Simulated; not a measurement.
Run report: CHOS (charge +1), geometry relaxation

- system: CHOS, charge +1
- method: RKS PBE-D4/def2-SVP

Figures and captions count atoms from 1; the log counts them from 0 in places.

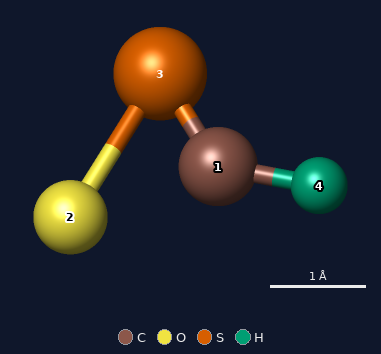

**Figure 1.** The input geometry (ball-and-stick view, seen at a tilt; atoms are numbered from 1 in the order of the input).

**The input**
```yaml
crystal:
  periodic: [false, false, false]
  atoms:
    - {symbol: C, position_ang: [0.193924, 0.200794, -0.062912]}
    - {symbol: O, position_ang: [-0.056063, -1.307436, 0.557723]}
    - {symbol: S, position_ang: [-1.044858, 0.117416, -0.178900]}
    - {symbol: H, position_ang: [0.906997, 0.989226, -0.315911]}
basis:
  gaussian: {orbitals: def2-SVP}
total_charge: 1
hamiltonian: {xc: pbe, dispersion: d4}
relax: {f_tol: 0.03, max_steps: 250}
```

Run as:
```bash
dft run in.yaml --threads 2 --pin off --events-out ev --progress --plain --max-ram 4352MiB
```

**What the program printed**
```
Functional definition: PBE
  name "PBE"
  cite "Perdew, Burke & Ernzerhof, Phys. Rev. Lett. 77, 3865 (1996) doi:10.1103/PhysRevLett.77.3865"
  parent pbe
  parameter kappa = 0.804
  parameter beta = 0.06672455060314922
  exchange = pbe_x(kappa = kappa, mu = beta*pi^2/3)
  correlation = pbe_c(beta = beta)
564 factors; their error is unknown
mean field evaluation 1: about -13886.0889 eV, gradient 8.4e1 eV
mean field evaluation 2: about -13763.4980 eV, gradient 1.9e2 eV
mean field evaluation 4: about -13902.3909 eV, gradient 1.5e1 eV
mean field evaluation 8: about -13902.9587 eV, gradient 2.1e-1 eV
mean field evaluation 16: about -13902.9258 eV, gradient 6.8e-5 eV
mean field -13902.92584281 eV, -510.9231009817 hartree, gradient 6.8e-5 eV, S^2 0.000000; 0 other end points of the search recorded, 0 dependent functions left out
the calculation of the forces begins
reference -13902.92586076 eV, -510.9231016414 hartree; 15, 15 occupied and 36, 36 virtual orbitals, 564 factors
relax step   1: F+E_penalty+E_count = -13902.97605259 eV  Δ(F+E_penalty+E_count) = +0.000e0 eV  max|allowed force component| = 4.173e1 eV/Å  Δτ_max = 0.0000 Å  (25 SCF iters, accepted)
these checks for a lower state are left out or cut short: starts, cluster_reference, orbital_swaps, neighbouring_geometries, increment
564 factors; their error is unknown
mean field -13907.96793576 eV, -511.1083944799 hartree, gradient 2.0e-5 eV, S^2 0.000000; 0 other end points of the search recorded, 0 dependent functions left out
the calculation of the forces begins
reference -13907.96795356 eV, -511.1083951340 hartree; 15, 15 occupied and 36, 36 virtual orbitals, 564 factors
relax step   2: F+E_penalty+E_count = -13908.01807759 eV  Δ(F+E_penalty+E_count) = -5.042e0 eV  max|allowed force component| = 1.302e1 eV/Å  Δτ_max = 0.1458 Å  (32 SCF iters, accepted)
these checks for a lower state are left out or cut short: starts, cluster_reference, orbital_swaps, neighbouring_geometries, increment
564 factors; their error is unknown
mean field -13908.56046948 eV, -511.1301696926 hartree, gradient 2.2e-5 eV, S^2 0.000000; 0 other end points of the search recorded, 0 dependent functions left out
the calculation of the forces begins
reference -13908.56048716 eV, -511.1301703424 hartree; 15, 15 occupied and 36, 36 virtual orbitals, 564 factors
relax step   3: F+E_penalty+E_count = -13908.61062979 eV  Δ(F+E_penalty+E_count) = -5.926e-1 eV  max|allowed force component| = 7.884e0 eV/Å  Δτ_max = 0.0390 Å  (29 SCF iters, accepted)
these checks for a lower state are left out or cut short: starts, cluster_reference, orbital_swaps, neighbouring_geometries, increment
564 factors; their error is unknown
mean field evaluation 32: about -13908.2706 eV, gradient 2.1e1 eV
mean field -13910.01052266 eV, -511.1834581638 hartree, gradient 2.4e-5 eV, S^2 0.000000; 0 other end points of the search recorded, 0 dependent functions left out
the calculation of the forces begins
reference -13910.01053978 eV, -511.1834587930 hartree; 15, 15 occupied and 36, 36 virtual orbitals, 564 factors
relax step   4: F+E_penalty+E_count = -13910.06080263 eV  Δ(F+E_penalty+E_count) = -1.450e0 eV  max|allowed force component| = 3.834e0 eV/Å  Δτ_max = 0.1928 Å  (33 SCF iters, accepted)
these checks for a lower state are left out or cut short: starts, cluster_reference, orbital_swaps, neighbouring_geometries, increment
564 factors; their error is unknown
mean field -13910.36039496 eV, -511.1963157339 hartree, gradient 1.8e-5 eV, S^2 0.000000; 0 other end points of the search recorded, 0 dependent functions left out
the calculation of the forces begins
reference -13910.36041228 eV, -511.1963163702 hartree; 15, 15 occupied and 36, 36 virtual orbitals, 564 factors
relax step   5: F+E_penalty+E_count = -13910.41041040 eV  Δ(F+E_penalty+E_count) = -3.496e-1 eV  max|allowed force component| = 6.254e-1 eV/Å  Δτ_max = 0.1246 Å  (34 SCF iters, accepted)
these checks for a lower state are left out or cut short: starts, cluster_reference, orbital_swaps, neighbouring_geometries, increment
564 factors; their error is unknown
mean field -13910.39142662 eV, -511.1974561264 hartree, gradient 2.1e-5 eV, S^2 0.000000; 0 other end points of the search recorded, 0 dependent functions left out
the calculation of the forces begins
reference -13910.39144392 eV, -511.1974567622 hartree; 15, 15 occupied and 36, 36 virtual orbitals, 564 factors
relax step   6: F+E_penalty+E_count = -13910.44143003 eV  Δ(F+E_penalty+E_count) = -3.102e-2 eV  max|allowed force component| = 3.617e-1 eV/Å  Δτ_max = 0.0364 Å  (28 SCF iters, accepted)
these checks for a lower state are left out or cut short: starts, cluster_reference, orbital_swaps, neighbouring_geometries, increment
564 factors; their error is unknown
mean field -13910.38963710 eV, -511.1973903628 hartree, gradient 1.3e-5 eV, S^2 0.000000; 0 other end points of the search recorded, 0 dependent functions left out
the calculation of the forces begins
reference -13910.38965443 eV, -511.1973909996 hartree; 15, 15 occupied and 36, 36 virtual orbitals, 564 factors
relax step   7: F+E_penalty+E_count = -13910.43963106 eV  Δ(F+E_penalty+E_count) = +1.799e-3 eV  max|allowed force component| = 6.564e-1 eV/Å  Δτ_max = 0.0281 Å  (28 SCF iters, rejected (line search))
these checks for a lower state are left out or cut short: starts, cluster_reference, orbital_swaps, neighbouring_geometries, increment
564 factors; their error is unknown
mean field evaluation 64: about -13910.3955 eV, gradient 7.6e-2 eV
mean field -13910.39547283 eV, -511.1976048218 hartree, gradient 1.7e-5 eV, S^2 0.000000; 0 other end points of the search recorded, 0 dependent functions left out
the calculation of the forces begins
reference -13910.39549014 eV, -511.1976054580 hartree; 15, 15 occupied and 36, 36 virtual orbitals, 564 factors
relax step   8: F+E_penalty+E_count = -13910.44547403 eV  Δ(F+E_penalty+E_count) = -4.044e-3 eV  max|allowed force component| = 4.101e-2 eV/Å  Δτ_max = 0.0140 Å  (28 SCF iters, accepted)
these checks for a lower state are left out or cut short: starts, cluster_reference, orbital_swaps, neighbouring_geometries, increment
564 factors; their error is unknown
mean field -13910.39552476 eV, -511.1976067303 hartree, gradient 7.0e-5 eV, S^2 0.000000; 0 other end points of the search recorded, 0 dependent functions left out
the calculation of the forces begins
reference -13910.39554208 eV, -511.1976073667 hartree; 15, 15 occupied and 36, 36 virtual orbitals, 564 factors
relax step   9: F+E_penalty+E_count = -13910.44552380 eV  Δ(F+E_penalty+E_count) = -4.977e-5 eV  max|allowed force component| = 4.129e-3 eV/Å  Δτ_max = 0.0015 Å  (19 SCF iters, accepted)
```

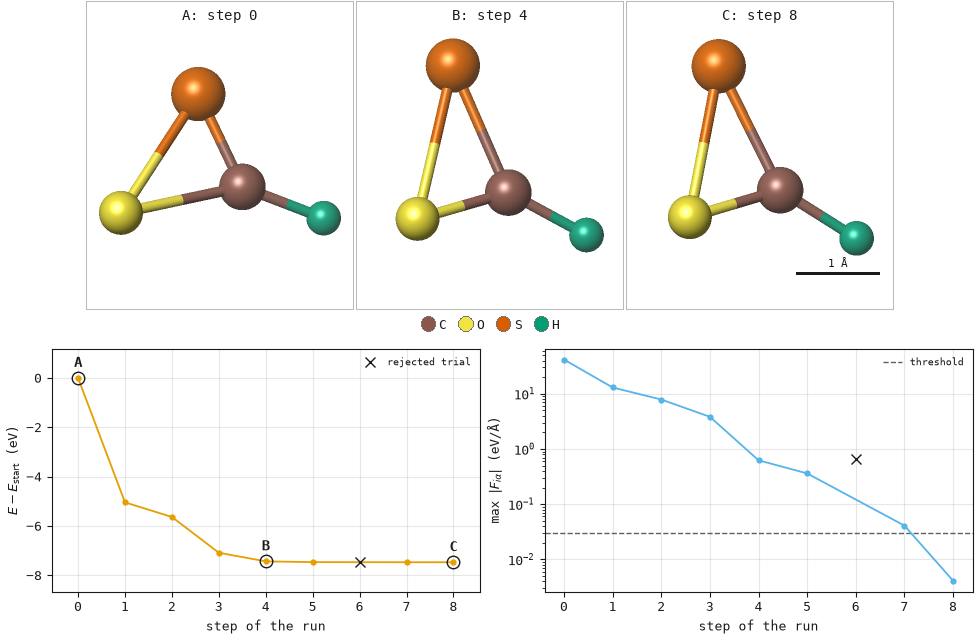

**Figure 2.** Frames of the relaxation (ball-and-stick view, seen at a tilt) above the curves, on which the letters mark them (the first geometry is step 0 here and step 1 in the log).

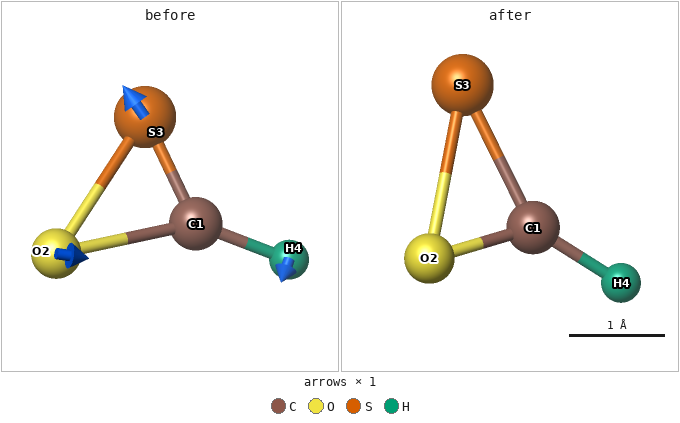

**Figure 3.** Before (left) and after (right) the relaxation, at one scale (ball-and-stick view, seen at a tilt). The blue arrows give the displacements, at true length. After 8 geometry steps the energy has fallen by 7.469 eV. The largest force component goes from 42 to 0.0041 eV/Å. The line search rejected the trial step at point 6 (counted from 0) and went back. The atom that moves furthest after the best rigid fit is S3 (0.41 Å). By element the largest moves are S 0.41 Å, O 0.38 Å, H 0.28 Å, C 0.05 Å. Distances before and after: C1–S3 1.247 → 1.677 Å, C1–O2 1.650 → 1.258 Å, O2–S3 1.884 → 1.970 Å, C1–H4 1.093 → 1.113 Å. Among the angles that change: C1–S3–O2 59.5° → 39.3°, C1–O2–S3 40.6° → 57.7°, O2–C1–H4 147.7° → 131.8°. (Atoms are counted from 1 in the order of the input.)

```
564 factors; their error is unknown
mean field -13910.39552476 eV, -511.1976067303 hartree, gradient 7.0e-5 eV, S^2 0.000000; 1 other end points of the search recorded, 0 dependent functions left out
the calculation of the forces begins
reference -13910.39554208 eV, -511.1976073667 hartree; 15, 15 occupied and 36, 36 virtual orbitals, 564 factors
Total energy: -13910.44554112 eV, -511.1994447973 hartree
Atom 0 at     0.220846     0.159981    -0.041990 Å, force    -0.001958    -0.001158     0.000255 eV/Å
Atom 1 at     0.122132    -0.996008     0.445100 Å, force    -0.002375    -0.002218     0.000668 eV/Å
Atom 2 at    -1.444368     0.018208    -0.185070 Å, force     0.000596    -0.000754     0.000400 eV/Å
Atom 3 at     1.101390     0.817820    -0.218039 Å, force     0.003737     0.004129    -0.001322 eV/Å
Dipole moment:     0.230976     0.468797    -0.174107 e Å
```

**Trajectory as extended XYZ (Å, eV, eV/Å), 9 frames, from step=1 to step=9**
```
4
Properties=species:S:1:pos:R:3:forces:R:3 step=1 energy=-13902.97605
C     0.1939    0.2008   -0.0629   40.0643   1.3153   4.3476
O    -0.0561   -1.3074    0.5577    0.1339   3.8896  -1.6632
S    -1.0449    0.1174   -0.1789  -41.7297  -4.6975  -3.0915
H     0.9070    0.9892   -0.3159    1.5316  -0.5074   0.4071
4
Properties=species:S:1:pos:R:3:forces:R:3 step=2 energy=-13908.01808
C     0.2323    0.1933   -0.0550   11.1433  -1.6885   2.0963
O    -0.0310   -1.2249    0.5252    0.8789   4.0738  -1.6514
S    -1.1810    0.0655   -0.1732  -13.0158  -1.8697  -0.7895
H     0.9797    0.9661   -0.2970    0.9935  -0.5156   0.3446
4
Properties=species:S:1:pos:R:3:forces:R:3 step=3 energy=-13908.61063
C     0.2620    0.1812   -0.0461    4.7993  -3.7634   2.2140
O    -0.0077   -1.2161    0.5242    0.9218   4.5943  -1.8709
S    -1.2108    0.0871   -0.1862   -7.8838  -1.3512  -0.3838
H     0.9565    0.9478   -0.2920    2.1627   0.5203   0.0407
4
Properties=species:S:1:pos:R:3:forces:R:3 step=4 energy=-13910.06080
C     0.2730    0.0928   -0.0066    1.3992   1.8998  -0.6487
O     0.0526   -1.0454    0.4579    1.0910  -1.6712   0.8555
S    -1.3105    0.0659   -0.1893   -3.8344   0.1208  -0.5226
H     0.9849    0.8867   -0.2621    1.3441  -0.3494   0.3158
4
Properties=species:S:1:pos:R:3:forces:R:3 step=5 energy=-13910.41041
C     0.2387    0.1296   -0.0267   -0.6254  -0.1983   0.0089
O     0.1352   -1.0292    0.4610   -0.1551   0.5744  -0.2670
S    -1.4342    0.0636   -0.2034    0.2742  -0.3558   0.1873
H     1.0603    0.8360   -0.2309    0.5063  -0.0202   0.0709
4
Properties=species:S:1:pos:R:3:forces:R:3 step=6 energy=-13910.44143
C     0.2297    0.1490   -0.0362   -0.3617   0.1049  -0.0893
O     0.1241   -1.0037    0.4487   -0.0180  -0.0325   0.0117
S    -1.4430    0.0308   -0.1903    0.1778  -0.0769   0.0549
H     1.0893    0.8239   -0.2222    0.2019   0.0046   0.0226
4
Properties=species:S:1:pos:R:3:forces:R:3 step=7 energy=-13910.43963 accepted=F
C     0.2140    0.1696   -0.0469    0.1491  -0.6564   0.3007
O     0.1249   -0.9989    0.4466   -0.0692   0.6067  -0.2702
S    -1.4439    0.0159   -0.1840   -0.0496  -0.0309   0.0075
H     1.1051    0.8134   -0.2157   -0.0303   0.0806  -0.0380
4
Properties=species:S:1:pos:R:3:forces:R:3 step=8 energy=-13910.44547
C     0.2216    0.1591   -0.0415   -0.0410   0.0073  -0.0082
O     0.1225   -0.9964    0.4453   -0.0049  -0.0184   0.0073
S    -1.4440    0.0193   -0.1855    0.0083  -0.0070   0.0040
H     1.0999    0.8179   -0.2183    0.0377   0.0181  -0.0032
4
Properties=species:S:1:pos:R:3:forces:R:3 step=9 energy=-13910.44552
C     0.2208    0.1600   -0.0420   -0.0020  -0.0012   0.0003
O     0.1221   -0.9960    0.4451   -0.0024  -0.0022   0.0007
S    -1.4444    0.0182   -0.1851    0.0006  -0.0008   0.0004
H     1.1014    0.8178   -0.2180    0.0037   0.0041  -0.0013
```

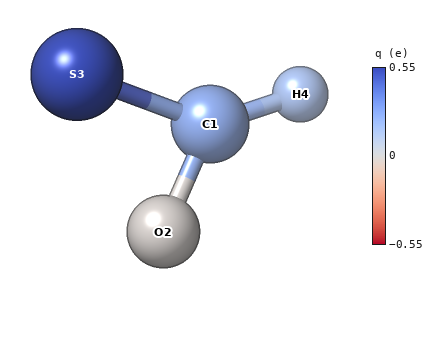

**Figure 4.** Mulliken charges, as the colour of each atom (ball-and-stick view, seen at a tilt; atoms are numbered from 1 in the order of the input). By element: C +0.28, O −0.02, S +0.52 and H +0.21 e.

**Key numbers**

| quantity | value |
| --- | --- |
| outcome | converged |
| total energy | −13910.4455 eV |
| mean-field energy | −13910.3955 eV |
| dispersion energy | −0.0500 eV |
| SCF solution under orbital rotations | stable |
| largest force (length of the vector) at the end | 0.006 eV/Å |
| hardware | 2 threads of Intel Xeon @ 2.50GHz, 11 GiB of memory available, shared host |
| wall time | 10 s (CPU time 18 s) |
| peak memory | 0.14 GiB |
